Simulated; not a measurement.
**C₃H₇ radical (SMILES [CH2]CC): the energy over two coordinates**

Aim: a rigid two-dimensional cut through the energy surface, over the angle C3–C2–H6 and the dihedral angle H4–C1–C2–C3.

The runs use an electronic-structure code, Gaussian basis; single points in def2-TZVPP.

Levels: PBE-D4, r2SCAN-D4, PBE0-D4, Hartree-Fock, MP2, CCSD, CCSD(T).

Cores are frozen in the correlated methods. Orbitals are unrestricted.

### Step 1. Where the work starts

SMILES `[CH2]CC`, 10 atoms, charge 0, spin multiplicity 2.

Atoms are counted from 1 here; the program's logs count them from 0.

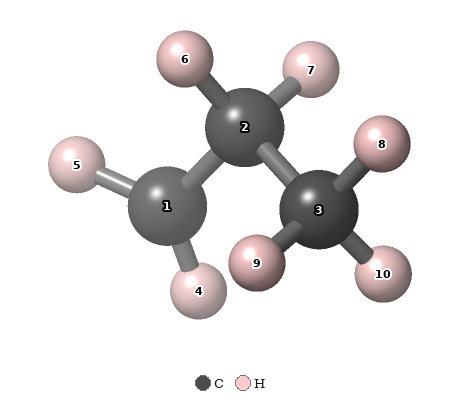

Start geometry, drawn with carbon dark grey, hydrogen pink; atoms are numbered from 1 in the order of the file.

As a file:

```xyz
10
C3H7
C    -1.08480    0.37730   -0.69180
C     0.27010    0.46700   -0.21440
C     0.55840   -0.68540    0.70550
H    -1.52770   -0.51290   -0.95550
H    -1.62680    1.33120   -1.02200
H     0.43740    1.43190    0.31220
H     0.97970    0.45120   -1.06840
H     1.66460   -0.60040    1.06270
H    -0.06030   -0.66230    1.63900
H     0.47250   -1.64890    0.23560
```

### Step 2. A first relaxation in a small basis

pre/in.yaml reads:

```yaml
crystal:
  periodic: [false, false, false]
  atoms:
    - {symbol: C, position_ang: [-1.084800, 0.377300, -0.691800]}
    - {symbol: C, position_ang: [0.270100, 0.467000, -0.214400]}
    - {symbol: C, position_ang: [0.558400, -0.685400, 0.705500]}
    - {symbol: H, position_ang: [-1.527700, -0.512900, -0.955500]}
    - {symbol: H, position_ang: [-1.626800, 1.331200, -1.022000]}
    - {symbol: H, position_ang: [0.437400, 1.431900, 0.312200]}
    - {symbol: H, position_ang: [0.979700, 0.451200, -1.068400]}
    - {symbol: H, position_ang: [1.664600, -0.600400, 1.062700]}
    - {symbol: H, position_ang: [-0.060300, -0.662300, 1.639000]}
    - {symbol: H, position_ang: [0.472500, -1.648900, 0.235600]}
basis:
  gaussian: {orbitals: def2-SVP}
magnetization: {spin_polarized: true, initial_magnetization: 1}
hamiltonian: {xc: pbe, dispersion: d4}
relax: {f_tol: 0.03, max_steps: 250}
```

The command line of these runs was not kept.

The log in pre was not kept; the run's report gives a total energy of -3216.614683 eV.

Wall time 8 s (4 threads, shared host); peak memory 0.18 GiB.

Close pairs (by a distance rule), those that changed most:

```tsv
bond	before (Å)	after (Å)	change (Å)
C1–H4	1.029	1.103	+0.074
C3–H8	1.166	1.109	-0.057
C1–C2	1.439	1.489	+0.050
C1–H5	1.146	1.102	-0.044
C3–H10	1.075	1.110	+0.035
C2–C3	1.502	1.533	+0.030
C2–H7	1.110	1.122	+0.012
C3–H9	1.120	1.109	-0.011
```

### Step 3. Relaxation at PBE0-D4

relax/in.yaml reads:

```yaml
crystal:
  periodic: [false, false, false]
  atoms:
    - {symbol: C, position_ang: [-1.124028, 0.430102, -0.730669]}
    - {symbol: C, position_ang: [0.263954, 0.477258, -0.192524]}
    - {symbol: C, position_ang: [0.621095, -0.692691, 0.731262]}
    - {symbol: H, position_ang: [-1.649064, -0.532828, -0.845976]}
    - {symbol: H, position_ang: [-1.593526, 1.326341, -1.166525]}
    - {symbol: H, position_ang: [0.432823, 1.445693, 0.332816]}
    - {symbol: H, position_ang: [0.998109, 0.502242, -1.040884]}
    - {symbol: H, position_ang: [1.670108, -0.629336, 1.084243]}
    - {symbol: H, position_ang: [-0.038111, -0.713624, 1.623168]}
    - {symbol: H, position_ang: [0.501740, -1.664457, 0.207988]}
basis:
  gaussian: {orbitals: def2-TZVP}
magnetization: {spin_polarized: true, initial_magnetization: 1}
hamiltonian: {xc: pbe0, dispersion: d4}
relax: {f_tol: 0.005, max_steps: 200}
```

The log of the run:

```text
Functional definition: PBE0
  name "PBE0"
  cite "Adamo & Barone, J. Chem. Phys. 110, 6158 (1999) doi:10.1063/1.478522"
  cite "Perdew, Burke & Ernzerhof, Phys. Rev. Lett. 77, 3865 (1996) doi:10.1103/PhysRevLett.77.3865"
  parent pbe
  parameter a = 0.25
  parameter kappa = 0.804
  parameter beta = 0.06672455060314922
  exchange = (1 - a)*pbe_x(kappa = kappa, mu = beta*pi^2/3) + a*exact_x
  correlation = pbe_c(beta = beta)
848 factors; their error is unknown
mean field evaluation 1: about -3213.4381 eV, gradient 3.9e1 eV
mean field evaluation 2: about -3210.6638 eV, gradient 4.4e1 eV
mean field evaluation 4: about -3220.7191 eV, gradient 1.3e0 eV
mean field evaluation 8: about -3220.7095 eV, gradient 5.0e-2 eV
mean field evaluation 16: about -3220.7096 eV, gradient 5.4e-5 eV
mean field -3220.70955162 eV, -118.3588929465 hartree, gradient 5.4e-5 eV, S^2 0.755223; 0 other end points of the search recorded, 0 dependent functions left out
the calculation of the forces begins
reference -3220.70958089 eV, -118.3588940222 hartree; 13, 12 occupied and 122, 123 virtual orbitals, 848 factors
relax step   1: F+E_penalty+E_count = -3220.81436993 eV  Δ(F+E_penalty+E_count) = +0.000e0 eV  max|allowed force component| = 5.591e-1 eV/Å  Δτ_max = 0.0000 Å  (29 SCF iters, accepted)
these checks for a lower state are left out or cut short: starts, cluster_reference, orbital_swaps, neighbouring_geometries, increment
848 factors; their error is unknown
mean field -3220.74738849 eV, -118.3602834259 hartree, gradient 2.1e-5 eV, S^2 0.755051; 0 other end points of the search recorded, 0 dependent functions left out
the calculation of the forces begins
reference -3220.74741751 eV, -118.3602844926 hartree; 13, 12 occupied and 122, 123 virtual orbitals, 848 factors
relax step   2: F+E_penalty+E_count = -3220.85254965 eV  Δ(F+E_penalty+E_count) = -3.818e-2 eV  max|allowed force component| = 1.488e-1 eV/Å  Δτ_max = 0.0255 Å  (32 SCF iters, accepted)
these checks for a lower state are left out or cut short: starts, cluster_reference, orbital_swaps, neighbouring_geometries, increment
848 factors; their error is unknown
mean field -3220.75049607 eV, -118.3603976274 hartree, gradient 2.1e-5 eV, S^2 0.755002; 0 other end points of the search recorded, 0 dependent functions left out
the calculation of the forces begins
reference -3220.75052501 eV, -118.3603986909 hartree; 13, 12 occupied and 122, 123 virtual orbitals, 848 factors
relax step   3: F+E_penalty+E_count = -3220.85571938 eV  Δ(F+E_penalty+E_count) = -3.170e-3 eV  max|allowed force component| = 1.101e-2 eV/Å  Δτ_max = 0.0086 Å  (32 SCF iters, accepted)
these checks for a lower state are left out or cut short: starts, cluster_reference, orbital_swaps, neighbouring_geometries, increment
848 factors; their error is unknown
mean field evaluation 32: about -3220.7681 eV, gradient 3.0e-4 eV
mean field -3220.75051038 eV, -118.3603981534 hartree, gradient 2.1e-5 eV, S^2 0.755004; 0 other end points of the search recorded, 0 dependent functions left out
the calculation of the forces begins
reference -3220.75053933 eV, -118.3603992172 hartree; 13, 12 occupied and 122, 123 virtual orbitals, 848 factors
relax step   4: F+E_penalty+E_count = -3220.85574626 eV  Δ(F+E_penalty+E_count) = -2.687e-5 eV  max|allowed force component| = 3.378e-3 eV/Å  Δτ_max = 0.0031 Å  (32 SCF iters, accepted)
these checks for a lower state are left out or cut short: starts, cluster_reference, orbital_swaps, neighbouring_geometries, increment
848 factors; their error is unknown
mean field -3220.75052140 eV, -118.3603985585 hartree, gradient 2.1e-5 eV, S^2 0.755005; 0 other end points of the search recorded, 0 dependent functions left out
the calculation of the forces begins
reference -3220.75055036 eV, -118.3603996225 hartree; 13, 12 occupied and 122, 123 virtual orbitals, 848 factors
relax step   5: F+E_penalty+E_count = -3220.85575907 eV  Δ(F+E_penalty+E_count) = -1.281e-5 eV  max|allowed force component| = 2.823e-3 eV/Å  Δτ_max = 0.0036 Å  (32 SCF iters, accepted)
these checks for a lower state are left out or cut short: starts, cluster_reference, orbital_swaps, neighbouring_geometries, increment
848 factors; their error is unknown
mean field -3220.75056365 eV, -118.3604001108 hartree, gradient 2.1e-5 eV, S^2 0.755011; 0 other end points of the search recorded, 0 dependent functions left out
the calculation of the forces begins
reference -3220.75059264 eV, -118.3604011765 hartree; 13, 12 occupied and 122, 123 virtual orbitals, 848 factors
relax step   6: F+E_penalty+E_count = -3220.85580725 eV  Δ(F+E_penalty+E_count) = -4.818e-5 eV  max|allowed force component| = 1.334e-2 eV/Å  Δτ_max = 0.0225 Å  (31 SCF iters, accepted)
these checks for a lower state are left out or cut short: starts, cluster_reference, orbital_swaps, neighbouring_geometries, increment
848 factors; their error is unknown
mean field -3220.75058147 eV, -118.3604007658 hartree, gradient 2.1e-5 eV, S^2 0.755013; 0 other end points of the search recorded, 0 dependent functions left out
the calculation of the forces begins
reference -3220.75061049 eV, -118.3604018322 hartree; 13, 12 occupied and 122, 123 virtual orbitals, 848 factors
relax step   7: F+E_penalty+E_count = -3220.85582412 eV  Δ(F+E_penalty+E_count) = -1.686e-5 eV  max|allowed force component| = 1.027e-2 eV/Å  Δτ_max = 0.0095 Å  (32 SCF iters, accepted)
these checks for a lower state are left out or cut short: starts, cluster_reference, orbital_swaps, neighbouring_geometries, increment
848 factors; their error is unknown
mean field evaluation 64: about -3220.7506 eV, gradient 2.1e-5 eV
mean field -3220.75058888 eV, -118.3604010381 hartree, gradient 2.1e-5 eV, S^2 0.755010; 0 other end points of the search recorded, 0 dependent functions left out
the calculation of the forces begins
reference -3220.75061792 eV, -118.3604021053 hartree; 13, 12 occupied and 122, 123 virtual orbitals, 848 factors
relax step   8: F+E_penalty+E_count = -3220.85582962 eV  Δ(F+E_penalty+E_count) = -5.504e-6 eV  max|allowed force component| = 5.428e-3 eV/Å  Δτ_max = 0.0127 Å  (32 SCF iters, accepted)
these checks for a lower state are left out or cut short: starts, cluster_reference, orbital_swaps, neighbouring_geometries, increment
848 factors; their error is unknown
mean field -3220.75059583 eV, -118.3604012934 hartree, gradient 2.1e-5 eV, S^2 0.755014; 0 other end points of the search recorded, 0 dependent functions left out
the calculation of the forces begins
reference -3220.75062487 eV, -118.3604023607 hartree; 13, 12 occupied and 122, 123 virtual orbitals, 848 factors
relax step   9: F+E_penalty+E_count = -3220.85583504 eV  Δ(F+E_penalty+E_count) = -5.420e-6 eV  max|allowed force component| = 2.336e-3 eV/Å  Δτ_max = 0.0019 Å  (33 SCF iters, accepted)
848 factors; their error is unknown
mean field -3220.75059583 eV, -118.3604012934 hartree, gradient 2.1e-5 eV, S^2 0.755014; 1 other end points of the search recorded, 0 dependent functions left out
the calculation of the forces begins
reference -3220.75062487 eV, -118.3604023607 hartree; 13, 12 occupied and 122, 123 virtual orbitals, 848 factors
Total energy: -3220.85586408 eV, -118.3642698305 hartree
Atom 0 at    -1.109281     0.424494    -0.728155 Å, force    -0.001813     0.002336     0.000935 eV/Å
Atom 1 at     0.269426     0.479179    -0.191573 Å, force     0.002057    -0.000149    -0.000203 eV/Å
Atom 2 at     0.615195    -0.689610     0.718270 Å, force    -0.000794     0.000166    -0.000185 eV/Å
Atom 3 at    -1.648127    -0.514348    -0.777030 Å, force    -0.000412    -0.001399    -0.000516 eV/Å
Atom 4 at    -1.562640     1.292561    -1.190291 Å, force     0.000328    -0.001072    -0.000203 eV/Å
Atom 5 at     0.422281     1.426731     0.340666 Å, force    -0.000264     0.001099     0.000712 eV/Å
Atom 6 at     0.991594     0.510745    -1.024601 Å, force     0.000824    -0.000127    -0.001072 eV/Å
Atom 7 at     1.644839    -0.625410     1.076508 Å, force     0.001149     0.000243     0.000239 eV/Å
Atom 8 at    -0.044279    -0.715306     1.589056 Å, force    -0.000906    -0.000030     0.001142 eV/Å
Atom 9 at     0.504092    -1.640335     0.190049 Å, force    -0.000169    -0.001067    -0.000848 eV/Å
Dipole moment:     0.066608     0.008774    -0.000956 e Å
```

Wall time 19 s (4 threads, shared host); peak memory 0.28 GiB.

Relaxation path:

```tsv
step	energy from step 1 (eV)	largest force component (eV/Å)
1	0.0000	0.5591
2	-0.0382	0.1488
3	-0.0413	0.0110
4	-0.0414	0.0034
5	-0.0414	0.0028
6	-0.0414	0.0133
7	-0.0415	0.0103
8	-0.0415	0.0054
9	-0.0415	0.0023
```

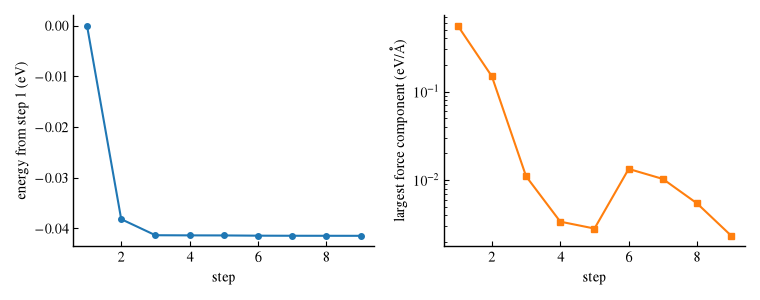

Energy and force, step by step.

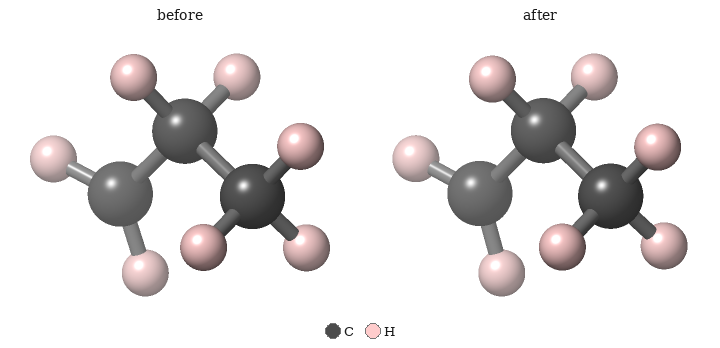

Before and after, at one scale.

Distances of close pairs at the start and the end, largest changes first:

```tsv
bond	before (Å)	after (Å)	change (Å)
C2–H7	1.122	1.103	-0.019
C1–H4	1.103	1.084	-0.019
C1–H5	1.102	1.083	-0.019
C2–H6	1.115	1.097	-0.017
C3–H10	1.110	1.093	-0.017
C3–H9	1.109	1.093	-0.017
C3–H8	1.109	1.092	-0.017
C2–C3	1.533	1.521	-0.012
```

### Step 4. The minimum at every level

min-pbe-tzvpp/in.yaml reads:

```yaml
crystal:
  periodic: [false, false, false]
  atoms:
    - {symbol: C, position_ang: [-1.109281, 0.424494, -0.728155]}
    - {symbol: C, position_ang: [0.269426, 0.479179, -0.191573]}
    - {symbol: C, position_ang: [0.615195, -0.689610, 0.718270]}
    - {symbol: H, position_ang: [-1.648127, -0.514348, -0.777030]}
    - {symbol: H, position_ang: [-1.562640, 1.292561, -1.190291]}
    - {symbol: H, position_ang: [0.422281, 1.426731, 0.340666]}
    - {symbol: H, position_ang: [0.991594, 0.510745, -1.024601]}
    - {symbol: H, position_ang: [1.644839, -0.625410, 1.076508]}
    - {symbol: H, position_ang: [-0.044279, -0.715306, 1.589056]}
    - {symbol: H, position_ang: [0.504092, -1.640335, 0.190049]}
basis:
  gaussian: {orbitals: def2-TZVPP}
magnetization: {spin_polarized: true, initial_magnetization: 1}
hamiltonian: {xc: pbe, dispersion: d4}
```

min-r2scan-tzvpp/in.yaml, as changes to min-pbe-tzvpp/in.yaml:

```diff
-hamiltonian: {xc: pbe, dispersion: d4}
+hamiltonian: {xc: r2scan, dispersion: d4}
```

min-pbe0-tzvpp/in.yaml:

```diff
-hamiltonian: {xc: pbe, dispersion: d4}
+hamiltonian: {xc: pbe0, dispersion: d4}
```

min-b3lyp-tzvpp/in.yaml:

```diff
-hamiltonian: {xc: pbe, dispersion: d4}
+hamiltonian: {xc: {name: B3LYP}, dispersion: d4}
```

min-wb97mv-tzvpp/in.yaml:

```diff
-hamiltonian: {xc: pbe, dispersion: d4}
+hamiltonian: {xc: {name: wB97M-V}}
```

min-ccsdt-tzvpp/in.yaml:

```diff
-hamiltonian: {xc: pbe, dispersion: d4}
+correlation: {method: ccsd_t}
+scf: {omitted_lower_state_checks: [cluster_reference]}
```

Log of min-pbe-tzvpp, cut to the lines that bear on the results:

```text
Functional definition: PBE
  name "PBE"
[... 2 set-up lines as earlier in the session ...]
[...]
953 factors; their error is unknown
[...]
mean field -3220.09594021 eV, -118.3363431433 hartree, gradient 9.0e-5 eV, S^2 0.753714; 0 other end points of the search recorded, 0 dependent functions left out
reference -3220.09598157 eV, -118.3363446634 hartree; 13, 12 occupied and 178, 179 virtual orbitals, 953 factors
Total energy: -3220.22378469 eV, -118.3410413414 hartree
```

min-r2scan-tzvpp printed, cut to the lines that bear on the results:

```text
Functional definition: r2SCAN
  name "r2SCAN"
  cite "Furness, Kaplan, Ning, Perdew & Sun, J. Phys. Chem. Lett. 11, 8208 (2020) doi:10.1021/acs.jpclett.0c02405"
  cite "Furness, Kaplan, Ning, Perdew & Sun, J. Phys. Chem. Lett. 11, 9248 (2020) doi:10.1021/acs.jpclett.0c03077"
  parent r2scan
[...]
953 factors; their error is unknown
[...]
mean field -3222.85700279 eV, -118.4378103215 hartree, gradient 8.0e-5 eV, S^2 0.756991; 0 other end points of the search recorded, 0 dependent functions left out
reference -3222.85701573 eV, -118.4378107970 hartree; 13, 12 occupied and 178, 179 virtual orbitals, 953 factors
Total energy: -3222.88853262 eV, -118.4389690216 hartree
```

Output in min-pbe0-tzvpp, cut to the lines that bear on the results:

```text
[... 5 set-up lines as earlier in the session ...]
[...]
953 factors; their error is unknown
[...]
mean field -3220.81053130 eV, -118.3626038815 hartree, gradient 5.2e-5 eV, S^2 0.755030; 0 other end points of the search recorded, 0 dependent functions left out
reference -3220.81056149 eV, -118.3626049910 hartree; 13, 12 occupied and 178, 179 virtual orbitals, 953 factors
Total energy: -3220.91580070 eV, -118.3664724606 hartree
```

Log of min-b3lyp-tzvpp, cut to the lines that bear on the results:

```text
Functional definition: B3LYP
  name "B3LYP"
  cite "Stephens, Devlin, Chabalowski & Frisch, J. Phys. Chem. 98, 11623 (1994) doi:10.1021/j100096a001"
  cite "Becke, Phys. Rev. A 38, 3098 (1988) doi:10.1103/PhysRevA.38.3098"
  cite "Lee, Yang & Parr, Phys. Rev. B 37, 785 (1988) doi:10.1103/PhysRevB.37.785"
  cite "Vosko, Wilk & Nusair, Can. J. Phys. 58, 1200 (1980) doi:10.1139/p80-159"
[...]
953 factors; their error is unknown
[...]
mean field -3225.18015958 eV, -118.5231847589 hartree, gradient 5.0e-5 eV, S^2 0.753989; 0 other end points of the search recorded, 0 dependent functions left out
reference -3225.18042181 eV, -118.5231943957 hartree; 13, 12 occupied and 178, 179 virtual orbitals, 953 factors
Total energy: -3225.38413720 eV, -118.5306807981 hartree
```

Output in min-wb97mv-tzvpp, cut to the lines that bear on the results:

```text
Functional definition: wB97M-V
  name "wB97M-V"
  cite "Mardirossian & Head-Gordon, J. Chem. Phys. 144, 214110 (2016) doi:10.1063/1.4952647"
  cite "Becke, J. Chem. Phys. 107, 8554 (1997) doi:10.1063/1.475007"
  cite "Vydrov & Van Voorhis, J. Chem. Phys. 133, 244103 (2010) doi:10.1063/1.3521275"
  # Of w^i u^j: cxij and so on, Table III.
[...]
  gx(w, u) = 1 - cx + cx01*u + cx10*w
[...]
      + integral(e_c_pw_mod_opposite_spin*gos(b97_w_opposite, b97_u_opposite)) + vv10(b, c)
953 factors; their error is unknown
264 factors; integrals over basis functions are off by at most 1.3e-5 eV
[...]
mean field -3222.69898742 eV, -118.4320033640 hartree, gradient 6.7e-5 eV, S^2 0.753477; 0 other end points of the search recorded, 0 dependent functions left out
reference -3222.69903116 eV, -118.4320049713 hartree; 13, 12 occupied and 178, 179 virtual orbitals, 953 factors
Total energy: -3222.69903116 eV, -118.4320049713 hartree
```

Output in min-ccsdt-tzvpp, cut to the lines that bear on the results:

```text
Functional definition: HF
  name "HF"
  cite "Fock, Z. Phys. 61, 126 (1930) doi:10.1007/BF01340294"
[... 1 set-up line as earlier in the session ...]
[...]
1095 factors; integrals over basis functions are off by at most 9.0e-4 eV
[...]
mean field -3202.19634931 eV, -117.6785453105 hartree, gradient 2.0e-6 eV, S^2 0.763384; 0 other end points of the search recorded, 0 dependent functions left out
[...]
reference -3202.19634931 eV, -117.6785453105 hartree; 10, 9 occupied and 178, 179 virtual orbitals, 1095 factors
second order -13.68895685 eV of doubles, -0.00000000 eV of singles
cycle   1  -14.44509463 eV  change   -7.6e-1 eV  update   6.9e-2
[...]
cycle   9  -14.84720965 eV  change    1.3e-5 eV  update   2.0e-5
perturbative correction -0.52707786 eV, -0.0193697540 hartree
Total energy: -3217.57063682 eV, -118.2435399552 hartree
Checks for a lower state left out: cluster_reference
```

Wall times: 1.5 s (min-pbe-tzvpp), 2.5 s (min-r2scan-tzvpp), 1.9 s (min-pbe0-tzvpp), 1.8 s (min-b3lyp-tzvpp), 4.8 s (min-wb97mv-tzvpp), 58 s (min-ccsdt-tzvpp) on 4 threads, shared host; peak memory 5.6 GiB.

At the minimum the angle C3–C2–H6 is 110.0° and the dihedral angle H4–C1–C2–C3 is -22.0°.

(Continued in part 2 of 3.)
